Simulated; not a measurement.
# How the atoms sit in Ga₅CuSe₈

Ga₅CuSe₈, tetragonal, space group P4̄2m (No. 111); a = 5.468 Å and c = 11.192 Å. Cell and atoms were relaxed with r²SCAN.

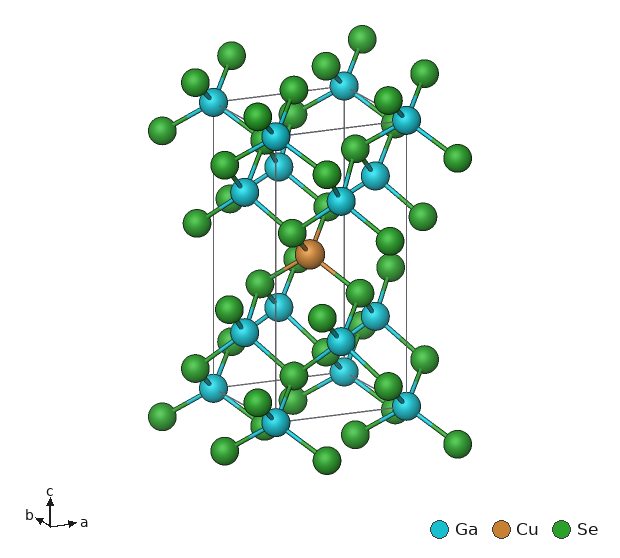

Thin lines mark the conventional cell. Atoms beyond the cell are drawn where they complete the neighbours of those inside.

## Questions

1. By how many Se atoms is Ga surrounded, and in which shape?
2. How many Se atoms surround each Cu, and how are they arranged?

## Answers

1. Four Se, at the corners of a tetrahedron, 2.39–2.48 Å away.
2. Four Se, at the corners of a tetrahedron, 2.41 Å away.

The run says nothing on whether this crystal structure is the stable one.

Cost of the run (cell relaxation, r2SCAN, Ga5CuSe8, 14 atoms, k-mesh 5×5×3, cutoff 500 eV): 3.6 min of wall time on 4 threads of Arm Neoverse N1, shared host.
